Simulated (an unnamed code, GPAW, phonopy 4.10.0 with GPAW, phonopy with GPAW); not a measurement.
# PbS (Galena): bases and programs for finite displacements, part 2 of 3

Wanted: supercells of PbS (Galena) of one size, with several sources of forces.

unnamed code; DFT LDA, scalar-relativistic, plane waves, PAW (first level; the others are named where they enter).

So far. Step 2 (A probe with smearing): A gap of 0.23 eV on this mesh is too small to trust, so smearing is kept; the start stands at -2.6 GPa. Step 4 (Tight relaxation): Little changed from the start: no atom moved by 0.005 Å and no cell edge by 0.1 %. The relaxed cell has a = 5.846 Å (conventional setting).

The database entry behind the starting cell differs from later determinations by our own check (about 0.1 % short), so it need not match the best structure at ambient conditions.

### Step 5. Reference phonons by linear response

Linear response needs no supercell and no finite shift, so it serves as the reference. The response to a field is asked too, for the Born charges and infrared strengths. Its interpolated bands hold the LO-TO term, so only solved modes are compared with the displaced cells.

input.yaml reads:

```yaml
crystal:
  lattice:
    - [-2.9230646794, 0.0, 2.9230646794]
    - [0.0, 2.9230646794, 2.9230646794]
    - [-2.9230646794, 2.9230646794, 0.0]
  atoms:
    - { symbol: Pb, position: [0.0, 0.0, 0.0] }
    - { symbol: S, position: [0.5, 0.5, 0.5] }
kpoints:
  mp_grid: { grid: [10, 10, 10] }
hamiltonian:
  xc: lda
scf:
  occupations: { method: fermi_dirac, width: 0.1 }
output:
  eigenvalues: true
phonons:
  method: dfpt
  qmesh: [2, 2, 2]
  temperatures: { t_max: 1000, t_step: 50 }
  qpath:
    path:
      - [[0.0, 0.0, 0.0], [0.0, 0.5, 0.5], [0.0, 0.625, 0.375]]
      - [[-0.375, 0.375, 0.0], [0.0, 0.0, 0.0], [0.0, 0.5, 0.0], [-0.25, 0.5, 0.25], [0.0, 0.5, 0.5]]
    npoints: 12
```

The run is started by

```sh
$ dft run input.yaml --threads 4 --pin off --max-ram 17408MiB --backend cpu --events-out ev --progress --plain --runs-dir out
```

Numbers of over 12 decimals in the logs are rounded to 6 here.

Log:

```text
[...]
Crystal: 2 atoms, lattice volume = 49.951 Å³
Basis set: ecut = 420 eV, 941 PW (Γ), exchange–correlation on 60×60×60 points (8 copies of the dense FFT grid, shifted against one another)
Bands: 14, of which v1, the nominal top of the filled ones, is band 10 counted from 1 (9 counted from 0)
Symmetry: 48 space group operations
k-points: 47 of 1000
[...]
SCF iter   1: F=—  HF=-12472.963597 eV  |F-HF|=—  |Δ(HF+E_count)|=         —  Δρ=5.74e-3  dr2=2.21e-2  ethr=1.77e-3  ⟨swp⟩=5.9  Hψ=3837  notcnv=0
[...]
SCF iter   9: F=-12472.955019 eV  HF=-12472.955019 eV  |F-HF|=1.82e-12  |Δ(HF+E_count)|=  2.73e-11  Δρ=9.82e-8  dr2=6.36e-12  ethr=1.00e-12  ⟨swp⟩=5.9  Hψ=2942  notcnv=0
SCF 1 converged in 9 iterations: F = -12472.955019 eV  dr2 = 6.36e-12
[...]
SCF iter   4: F=-12472.955019 eV  HF=-12472.955019 eV  |F-HF|=0.00e0  |Δ(HF+E_count)|=  3.64e-12  Δρ=1.05e-7  dr2=3.09e-12  ethr=1.00e-12  ⟨swp⟩=2.3  Hψ=2197  notcnv=0
SCF 2 converged in 4 iterations: F = -12472.955019 eV  dr2 = 3.09e-12
k-points: 102 of 1000 (irreducible under 8 space group operations, time reversal used)
[...]
SCF iter   6: F=-12472.954082 eV  HF=-12472.954082 eV  |F-HF|=5.46e-12  |Δ(HF+E_count)|=  6.55e-11  Δρ=9.88e-8  dr2=3.00e-12  ethr=1.00e-12  ⟨swp⟩=5.5  Hψ=6210  notcnv=0
SCF 3 converged in 6 iterations: F = -12472.954082 eV  dr2 = 3.00e-12
NSCF: frozen V_eff on 29 k-points
DFPT response loops at Γ: preconditioner auto → none (the input reference at scf.mixing.eps_inf says where Resta's filter doesn't serve); β = 0.50; Broyden in place of MSR1
── the response to a field inside a basis, on 12×12×12 k-points: an SCF that follows is theirs, and a resumed run solves both again ──
Bands: 11, of which v1, the nominal top of the filled ones, is band 10 counted from 1 (9 counted from 0)
k-points: 182
[...]
Eigensolver: Dense (182 Hₖ)
SCF iter   1: F=—  HF=-12472.951496 eV  |F-HF|=—  |Δ(HF+E_count)|=         —  Δρ=7.25e-5  dr2=4.96e-7  ethr=1.00e-1
[...]
SCF iter   3: F=-12472.951496 eV  HF=-12472.951496 eV  |F-HF|=3.08e-8  |Δ(HF+E_count)|=   4.07e-8  Δρ=9.81e-6  dr2=3.88e-8  ethr=6.06e-10
SCF 1 converged in 3 iterations: F = -12472.951496 eV  dr2 = 3.88e-8
[...]
DFPT response loops at q = (0, 0, 0) (fractional): preconditioner auto → Kerker (q_TF=auto, 2.342 Å⁻¹) (partly filled bands, converged f_vac=0.000); β = 1.00, the filter's whole step (`scf.mixing.beta` (0.50) is not read by the response loops under this deck's `scf.mixing.preconditioner`; to damp them name `kerker` or `kerker_dos`, under which they read `scf.mixing.beta`, and type it under 1.00, their step now; both keys bind the ground state too); Broyden in place of MSR1
[...]
SCF converged after 9 iterations
Free energy (F): -12472.955019 eV
[...]
Internal energy: -12472.953463 eV  (E = F + TS)
E sigma→0 (E₀):  -12472.954241 eV
Entropy (-TS):   -0.001556 eV (-0.778 meV/atom)
Fermi energy:    8.903936 eV
[...]
--- Band table (eV; the first three rows and the last of 47) ---
  k-point 0: bands = [... 6 lower, 2.7870, 6.4636, 6.4636, 6.4636, 14.0317, 14.0317, 14.0317, 15.3536]
  k-point 1: bands = [... 6 lower, 2.4385, 6.4937, 6.4937, 6.7283, 13.0759, 13.4325, 13.4325, 15.3369]
  k-point 2: bands = [... 6 lower, 1.6364, 6.5817, 6.5817, 7.2855, 11.6723, 12.3952, 12.3952, 15.3439]
  k-point 46: bands = [... 6 lower, 0.6562, 3.7589, 4.3261, 7.3656, 11.2988, 13.0918, 13.7082, 16.1556]
--- Phonons (Γ-DFPT): 2 representative perturbations + reference (Σ response iterations 6) ---
  ASR residual: 2.924e-5 → 0.000e0 eV/Å²; symmetrization residual: 5.500e-7 eV/Å²
  ASR residual per site (eV/Å²): 2.92e-5 2.11e-5
  Γ frequencies (cm⁻¹): 0.00 0.00 0.00 77.94 77.94 77.94
  Unit cell's response to a homogeneous field: 3 representative field directions (Σ response iterations 15)
  ε∞ (high-frequency dielectric tensor):
       26.700652    -0.000000    -0.000000
       -0.000000    26.700652     0.000000
       -0.000000     0.000000    26.700652
  ε⁰ (static dielectric tensor): not given — the deck does not say what the cell's rigid motions are, and on a molecule in a box or a wire the rigid rotations would enter the sum over the modes at Γ. For a crystal or a slab, whose only rigid motions are the translations, set phonons.rigid_motions: translations.
  Born effective charges Z* (e; rows j = field, columns β = displacement):
    site 0:
         4.41446    0.00000   -0.00000
        -0.00000    4.41446   -0.00000
         0.00000   -0.00000    4.41446
    site 1:
        -4.41446   -0.00000    0.00000
         0.00000   -4.41446    0.00000
        -0.00000    0.00000   -4.41446
  Z* charge neutrality: 3.555e-3 e pre-enforcement
  solved inside a basis spanned on the 10×10×10 k-mesh, on 12×12×12 k-points transformed towards the longest dipole: ε∞ is read to err by 1.1e-1, Z* by 2.9e-2 e; Z* is corrected for what the basis lacks
  optical modes at Γ without the LO–TO term, one row a degenerate level:
      ω (cm⁻¹)  modes    IR ((D/Å)²/amu)
         77.94      3            48.5797
  optical modes at Γ + LO–TO along q̂ = [1.0000, 0.0000, 0.0000]:
      ω (cm⁻¹)  modes    IR ((D/Å)²/amu)
         77.94      2            32.3865
        178.80      1            16.1932
  optical modes at Γ + LO–TO along q̂ = [0.0000, 1.0000, 0.0000]:
      ω (cm⁻¹)  modes    IR ((D/Å)²/amu)
         77.94      2            32.3865
        178.80      1            16.1932
  optical modes at Γ + LO–TO along q̂ = [0.0000, 0.0000, 1.0000]:
      ω (cm⁻¹)  modes    IR ((D/Å)²/amu)
         77.94      2            32.3865
        178.80      1            16.1932
--- Phonons (arbitrary-q DFPT): 3 irreducible q on the 2×2×2 mesh ---
  q = [0.0000, 0.0000, 0.0000] (star 1, of the zone-centre solve; hermiticity 1.77e-6, symmetrization 1.71e-11): -0.00 0.00 0.00 77.94 77.94 77.94
  q = [0.0000, 0.0000, -0.5000] (star 4, 2 solved perturbations on 282 of 1000 k-point pairs; hermiticity 5.68e-13, symmetrization 3.02e-12): 55.92 55.92 108.64 204.26 204.26 237.86
  q = [0.0000, -0.5000, -0.5000] (star 3, 4 solved perturbations in 546 linear systems a pass and spin channel, the states on 171 of 1000 k-point pairs; hermiticity 5.58e-7, symmetrization 1.69e-12): 42.70 42.70 62.33 111.30 111.30 118.43
  sum rule: each row above includes the acoustic sum rule's correction from the zone centre's row sums; it moved no ω² by more than (0.42 cm⁻¹)²
  mesh force constants: q→R imaginary residual 1.09e-17; ASR residual 2.924e-5 → 0.000e0 eV/Å²; symmetrization residual 4.441e-15 eV/Å²
  interpolated dispersion: 75 rows × 6 modes
  density of states and harmonic sums: on the 18×18×18 q-mesh, interpolated from the force constants of a 2×2×2 supercell (with the dipole–dipole term)
  largest difference from the sums on the solved wave vectors: F 4.78e-2 eV, S 8.01e-5 and C_V 3.22e-5 eV/K
  zero-point energy: 0.043258 eV/cell   skipped modes (ω ≤ 0): 3   left out of the sums: 8.57e-5 of the cell's modes: C_V's classical limit lies that fraction below 3 k_B per atom; for a crystal, a wire or a layer, F and S can be off by more, and a phonons.interpolated_qmesh denser along its periods is the remedy for the sampling
```

It took 41 s on 4 threads of Arm Neoverse V1, shared host; peak memory 0.93 GiB.

Worked out from the results:

```yaml
gap_on_the_k_mesh: 0.06562 eV
sum_rule_residual_before_enforcement: 2.92e-5 eV/Å²
miss_of_the_charge_sum_rule: 0.003555 e
estimated_error_of_the_dielectric_tensor: 0.1128
estimated_error_of_the_born_charges: 0.02932 e
lowest_frequency_on_the_path: 0 cm⁻¹
share_of_modes_beyond_3i_cm_minus1_on_the_dense_interpolated_mesh: 0
mean_frequency: 116.3 cm⁻¹
debye_temperature_second_moment: 242 K
logarithmic_mean_frequency: 100.2 cm⁻¹
highest_optical_zone_centre_mode_no_lo_to_term: 77.94 cm⁻¹
lowest_optical_zone_centre_mode: 77.94 cm⁻¹
mean_high_frequency_dielectric_constant: 26.70
largest_born_charge_in_size_third_of_the_trace: 4.415 e
```

Frequencies (cm⁻¹) at each irreducible wavevector; negative means imaginary. Frequencies by wavevector:

| q (fractions) | star | mode 1 | mode 2 | mode 3 | mode 4 | mode 5 | mode 6 |
| --- | --- | --- | --- | --- | --- | --- | --- |
| 0 0 0 | 1 | 0 | 0 | 0 | 77.94 | 77.94 | 77.94 |
| 0 0 -0.5 | 4 | 55.92 | 55.92 | 108.6 | 204.3 | 204.3 | 237.9 |
| 0 -0.5 -0.5 | 3 | 42.7 | 42.7 | 62.33 | 111.3 | 111.3 | 118.4 |

No LO-TO term; unit eigenvectors of the mass-weighted matrix. The modes at Γ (shares of kinetic energy by element, %):

| mode | frequency (cm⁻¹) | symmetry | Pb % | S % |
| --- | --- | --- | --- | --- |
| 1 | 0.0 | T1u | 87 | 13 |
| 2 | 0.0 | T1u | 87 | 13 |
| 3 | 0.0 | T1u | 87 | 13 |
| 4 | 77.9 | T1u | 13 | 87 |
| 5 | 77.9 | T1u | 13 | 87 |
| 6 | 77.9 | T1u | 13 | 87 |

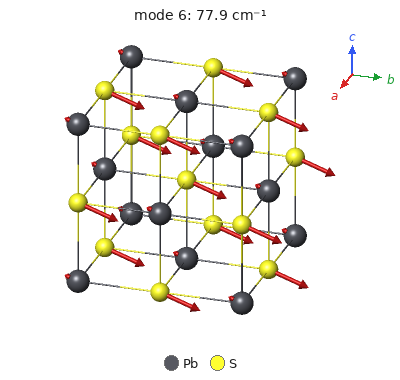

Displacement patterns of mode 6 at Γ; arrows are exaggerated. Some periodic images of atoms are drawn too.

Transverse modes. Infrared lines, with heights relative to the strongest:

| position (cm⁻¹) | label | IR intensity ((D/Å)²/amu), degenerate modes summed, relative |
| --- | --- | --- |
| 78 | T1u | 100 |

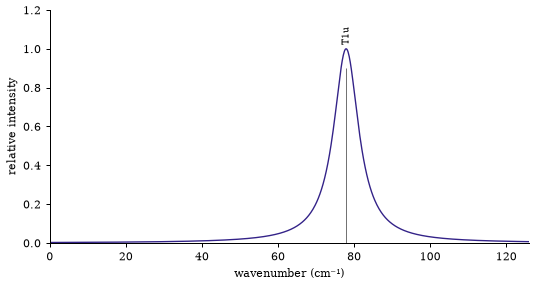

The infrared spectrum, broadened with Lorentzians of width 8 cm⁻¹; bars mark the lines.

The lowest mode on the 2×2×2 mesh, acoustic ones at Γ apart, lies at 43 cm⁻¹.

### Step 6. Relaxing the cell, GPAW LDA

A level has its own equilibrium cell, which is sought here; levels that aren't relaxed below take the first one's cell. Plane waves don't move with the atoms and converge with the cutoff; the PAW setups add fixed atomic parts.

This step: DFT LDA, scalar-relativistic, plane waves, GPAW PAW setups (GPAW 26.7.0).

relax.py reads:

```python
import os
import numpy as np
from ase.io import read, write
from gpaw import GPAW, PW, FermiDirac
from ase.constraints import FixSymmetry
from ase.optimize import BFGS
from ase.filters import FrechetCellFilter

def calculator(label):
    return GPAW(mode=PW(650), xc='LDA', kpts={'size': (12, 12, 12), 'gamma': True}, occupations=FermiDirac(0.1),
                convergence={'forces': 1e-4, 'density': 1e-7}, maxiter=200, txt=label + '.txt')

atoms = read('POSCAR')
atoms.set_constraint(FixSymmetry(atoms, symprec=1e-3))
atoms.calc = calculator('relax')
opt = BFGS(FrechetCellFilter(atoms), trajectory='relax.traj')
if not opt.run(fmax=0.002, steps=80):
    raise RuntimeError('relaxation not converged')
print('cell', atoms.cell.cellpar().round(4), 'volume per atom', round(atoms.get_volume() / len(atoms), 4))
```

POSCAR reads:

```
Pb S 
 1.0000000000000000
    -2.9230646793999999    0.0000000000000000    2.9230646793999999
     0.0000000000000000    2.9230646793999999    2.9230646793999999
    -2.9230646793999999    2.9230646793999999    0.0000000000000000
 Pb  S  
   1   1
Direct
 -0.0000000000000000  0.0000000000000000 -0.0000000000000000
  0.5000000000000000  0.5000000000000000  0.5000000000000000
```

The run is started by

```sh
$ mpirun -n 4 gpaw python relax.py
```

Log:

```text
[clock times left out]
Step          Energy          fmax
BFGS:    0      -10.259494        0.044258
BFGS:    1      -10.259557        0.034782
BFGS:    2      -10.259636        0.000162
cell [ 4.1277  4.1277  4.1277 60.     60.     60.    ] volume per atom 24.8652
cell [ 4.1277  4.1277  4.1277 60.     60.     60.    ] volume per atom 24.8652
cell [ 4.1277  4.1277  4.1277 60.     60.     60.    ] volume per atom 24.8652
cell [ 4.1277  4.1277  4.1277 60.     60.     60.    ] volume per atom 24.8652
```

Relaxation path:

| step | energy less that of the first step (eV) | volume (Å³) |
| --- | --- | --- |
| 1 | 0.0000 | 49.95 |
| 2 | -0.0001 | 49.90 |
| 3 | -0.0001 | 49.73 |

| conventional cell, symmetrised | before | after | change |
| --- | --- | --- | --- |
| a (Å) | 5.846 | 5.838 | -0.1 % |
| b (Å) | 5.846 | 5.838 | -0.1 % |
| c (Å) | 5.846 | 5.838 | -0.1 % |
| volume (Å³/atom) | 24.98 | 24.87 | -0.4 % |

Final coordinates:

```
Pb S
1.0
    -2.91875    0.00000    2.91875
     0.00000    2.91875    2.91875
    -2.91875    2.91875    0.00000
Pb S
1 1
Direct
  0.00000 0.00000 0.00000
  0.50000 0.50000 0.50000
```

Worked out from the results:

* volume per atom: 24.87 Å³

Its volume is 0.4 % below that of the first level. The cutoff is raised for this step, since the stress converges more slowly than the forces and a low one would shrink the cell.

### Step 7. Displaced cells, GPAW LDA (own cell)

Moving one atom of a 2×2×2 supercell by 0.02 Å and reading all forces gives a row of force constants; symmetry keeps the number of cells small.

forces.py reads:

```python
import os
import numpy as np
from ase.io import read, write
from gpaw import GPAW, PW, FermiDirac
from glob import glob
from ase.parallel import parprint, world

def calculator(label):
    return GPAW(mode=PW(500), xc='LDA', kpts={'size': (5, 5, 5), 'gamma': True}, occupations=FermiDirac(0.1),
                convergence={'forces': 1e-4, 'density': 1e-7}, maxiter=200, txt=label + '.txt')

forces = []
for name in sorted(glob('POSCAR-*')):
    atoms = read(name, format='vasp')
    atoms.calc = calculator(name.replace('POSCAR', 'disp'))
    forces.append(atoms.get_forces())
    parprint(name, 'energy', round(atoms.get_potential_energy(), 6), 'eV  largest force', round(float(abs(forces[-1]).max()), 5), 'eV/A', flush=True)
if world.rank == 0:
    np.save('forces.npy', np.array(forces))
```

POSCAR reads:

```
Pb S 
 1.0000000000000000
    -2.9187520999999994    0.0000000000000000    2.9187520999999994
     0.0000000000000000    2.9187520999999994    2.9187520999999994
    -2.9187520999999994    2.9187520999999994    0.0000000000000000
 Pb  S  
   1   1
Direct
 -0.0000000000000000  0.0000000000000000 -0.0000000000000000
  0.5000000000000000  0.5000000000000000  0.5000000000000000
```

displace.py reads:

```python
import phonopy
from phonopy.interface.calculator import read_crystal_structure, write_supercells_with_displacements

cell, info = read_crystal_structure('POSCAR', interface_mode='vasp')
ph = phonopy.Phonopy(cell, supercell_matrix=[2, 2, 2], primitive_matrix='P')
ph.generate_displacements(distance=0.02)
write_supercells_with_displacements('vasp', ph.supercell, ph.supercells_with_displacements)
ph.save('phonopy_disp.yaml')
print(len(ph.supercells_with_displacements), 'displaced supercells of', len(ph.supercell), 'atoms')
```

The run is started by

```sh
$ python displace.py
$ mpirun -n 4 gpaw python forces.py
```

Log:

```text
POSCAR-001 energy -81.991212 eV  largest force 0.04461 eV/A
POSCAR-002 energy -81.991171 eV  largest force 0.04769 eV/A
```

The largest force components lie between 0.045 and 0.048 eV/Å.

### Step 8. Force constants by phonopy, GPAW LDA (own cell)

Forces over shifts give the constants, symmetry fills in the rest, and the drift of the forces is removed so that the acoustic modes vanish at Γ. Only wavevectors that fit the supercell are exact.

phonons.py reads:

```python
import numpy as np
import phonopy

ph = phonopy.load('phonopy_disp.yaml', produce_fc=False, is_nac=False)
f = np.load('forces.npy')
ph.forces = f - f.mean(axis=1, keepdims=True)
ph.produce_force_constants()
ph.symmetrize_force_constants()
ph.run_mesh([2, 2, 2], is_gamma_center=True)
for q, w, x in zip(ph.mesh.qpoints, ph.mesh.weights, ph.mesh.frequencies):
    print('q', np.round(q, 4), 'weight', w, 'THz', np.round(x, 3))
ph.run_mesh([15, 15, 15], is_gamma_center=True)
ph.run_thermal_properties(temperatures=[100, 300], cutoff_frequency=0.05)
for t, F, S, C in zip(*ph.thermal_properties.thermal_properties):
    print(f'T {t:.0f} K  F {F:.3f} kJ/mol  S {S:.3f} J/K/mol  Cv {C:.3f} J/K/mol')
```

The run is started by

```sh
$ python phonons.py
```

Log:

```text
q [0. 0. 0.] weight 1 THz [0.    0.    0.    2.254 2.254 2.254]
q [-0.5  0.   0. ] weight 4 THz [1.674 1.674 3.26  6.135 6.135 7.125]
q [-0.5 -0.5  0. ] weight 3 THz [1.28  1.28  1.868 3.292 3.292 3.49 ]
T 100 K  F 2.442 kJ/mol  S 38.375 J/K/mol  Cv 38.988 J/K/mol
T 300 K  F -10.900 kJ/mol  S 87.763 J/K/mol  Cv 48.363 J/K/mol
```

Numbers from this step:

```
mean frequency                                                     : 114.5 cm⁻¹
Debye temperature (second moment)                                  : 238 K
logarithmic mean frequency                                         : 99.1 cm⁻¹
highest optical zone-centre mode (no LO-TO term)                   : 75.18 cm⁻¹
lowest optical zone-centre mode                                    : 75.18 cm⁻¹
lowest mode on the q mesh (acoustic ones at the zone centre apart) : 42.68 cm⁻¹
zero-point energy per atom                                         : 21.29 meV
heat capacity at 300 K                                             : 24.18 J/(mol atoms K)
vibrational entropy at 300 K                                       : 43.90 J/(mol atoms K)
```

No LO-TO term; unit eigenvectors of the mass-weighted matrix. The modes at Γ (shares of kinetic energy by element, %):

| mode | frequency (cm⁻¹) | symmetry | Pb % | S % |
| --- | --- | --- | --- | --- |
| 1 | 0.0 | T1u | 87 | 13 |
| 2 | 0.0 | T1u | 87 | 13 |
| 3 | 0.0 | T1u | 87 | 13 |
| 4 | 75.2 | T1u | 13 | 87 |
| 5 | 75.2 | T1u | 13 | 87 |
| 6 | 75.2 | T1u | 13 | 87 |

Frequencies (cm⁻¹) at each irreducible wavevector; negative means imaginary. Frequencies by wavevector:

| q (fractions) | star | mode 1 | mode 2 | mode 3 | mode 4 | mode 5 | mode 6 |
| --- | --- | --- | --- | --- | --- | --- | --- |
| 0 0 0 | 1 | 0 | 0 | 0 | 75.18 | 75.18 | 75.18 |
| -0.5 0 0 | 4 | 55.84 | 55.84 | 108.7 | 204.7 | 204.7 | 237.7 |
| -0.5 -0.5 0 | 3 | 42.68 | 42.68 | 62.32 | 109.8 | 109.8 | 116.4 |

Phonopy, no LO-TO term. The phonon branches at the labelled points (cm⁻¹):

| point | branch 1 | branch 2 | branch 3 | branch 4 | branch 5 | branch 6 |
| --- | --- | --- | --- | --- | --- | --- |
| Γ | 0 | 0 | 0 | 75 | 75 | 75 |
| X | 43 | 43 | 62 | 110 | 110 | 116 |
| U | 46 | 68 | 71 | 147 | 158 | 162 |
| jump to K | 46 | 68 | 71 | 147 | 158 | 162 |
| Γ | 0 | 0 | 0 | 75 | 75 | 75 |
| L | 56 | 56 | 109 | 205 | 205 | 238 |
| W | 59 | 65 | 65 | 154 | 157 | 157 |
| X | 43 | 43 | 62 | 110 | 110 | 116 |

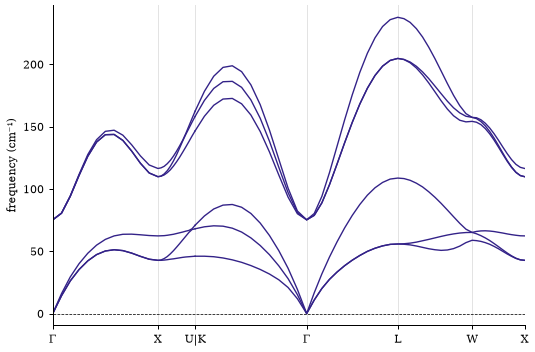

Phonon branches along the path.

The phonon density of states has structure finer than the step of the table below, so its rows give means over 25 cm⁻¹, whole bins alone (the curve runs from -10 to 254 cm⁻¹). Peaks (cm⁻¹: height): Pb 49.7: 0.114; S 167.5: 0.0544, 179.2: 0.0525.

Phonopy on the run's constants, 17x17x17 mesh, Gaussian sigma 2.0 cm-1. Table of phonon density of states by wavenumber; means over each step; values in 1/cm⁻¹/cell:

| wavenumber (cm⁻¹) | Pb | S |
| --- | --- | --- |
| 25 | 0.00408 | 1.1e-4 |
| 50 | 0.0678 | 3.0e-4 |
| 75 | 0.0353 | 3.8e-4 |
| 100 | 0.0125 | 0.00170 |
| 125 | 1.5e-4 | 0.0107 |
| 150 | 1.6e-4 | 0.0363 |
| 175 | 7.6e-5 | 0.0459 |
| 200 | 1.3e-5 | 0.0203 |
| 225 | 0 | 0.00431 |

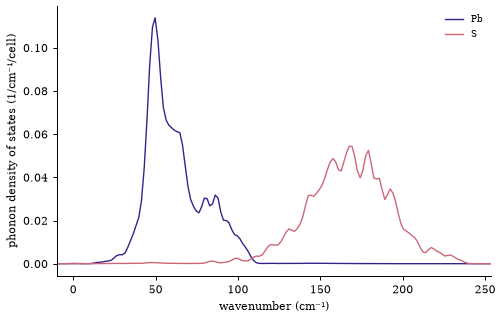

Phonon density of states, plotted against wavenumber.

Harmonic thermodynamic functions per atom, summed by phonopy over a mesh off the zone centre; melting is ignored. Thermodynamic functions:

| T (K) | F_vib (meV/atom) | S (J/mol-atom/K) | C_V (J/mol-atom/K) |
| --- | --- | --- | --- |
| 0 | 21.29 | 0 | 0 |
| 50 | 19.83 | 8.103 | 12.16 |
| 100 | 12.65 | 19.2 | 19.5 |
| 200 | -15.72 | 34.25 | 23.3 |
| 300 | -56.53 | 43.9 | 24.18 |
| 400 | -105.8 | 50.91 | 24.51 |
| 500 | -161.5 | 56.4 | 24.66 |
| 600 | -222.4 | 60.9 | 24.75 |
| 700 | -287.5 | 64.72 | 24.8 |
| 800 | -356.4 | 68.03 | 24.83 |
| 900 | -428.4 | 70.96 | 24.86 |
| 1000 | -503.4 | 73.58 | 24.87 |

The highest mode goes from 237.9 cm⁻¹ in the first level to 237.7 cm⁻¹, in a cell 0.4 % smaller.

### Step 9. The two compared: unnamed-code LDA and GPAW LDA 500 (own cell)

Modes are matched by rank at each shared wavevector, so modes of unlike symmetry can be paired where their order differs.

Numbers from this step:

```
root-mean-square difference : 1.46 cm⁻¹
largest difference          : 2.76 cm⁻¹
```

The 12 of 15 modes that differ most. Frequencies side by side:

| q (reciprocal lattice) | mode | unnamed-code LDA (cm⁻¹) | GPAW LDA 500 (own cell) (cm⁻¹) |
| --- | --- | --- | --- |
| 0 0 0 | 4 | 77.94 | 75.18 |
| 0 0 0 | 5 | 77.94 | 75.18 |
| 0 0 0 | 6 | 77.94 | 75.18 |
| 0 0 -0.5 | 1 | 55.92 | 55.84 |
| 0 0 -0.5 | 2 | 55.92 | 55.84 |
| 0 0 -0.5 | 3 | 108.6 | 108.7 |
| 0 0 -0.5 | 4 | 204.3 | 204.7 |
| 0 0 -0.5 | 5 | 204.3 | 204.7 |
| 0 0 -0.5 | 6 | 237.9 | 237.7 |
| 0 -0.5 -0.5 | 4 | 111.3 | 109.8 |
| 0 -0.5 -0.5 | 5 | 111.3 | 109.8 |
| 0 -0.5 -0.5 | 6 | 118.4 | 116.4 |

Differences on the mesh leave out the acoustic modes at Γ and count each listed wavevector once.

The largest difference on the solved modes is 2.8 cm⁻¹, 1.2 % of the first level's highest frequency.

(Part 2 of 3 ends here.)

[Host names and launcher messages were left out of these logs when they were recorded.]

[Logs are printed without paths, hosts, clocks, repeated set-up lines and the standing remarks that a program may print on its own settings, such as how far it seeks lower states.]

[Hosts, paths, dates, database ids (printed as entryN), source tags and the programs' standing remarks are cut or masked in the printed files.]
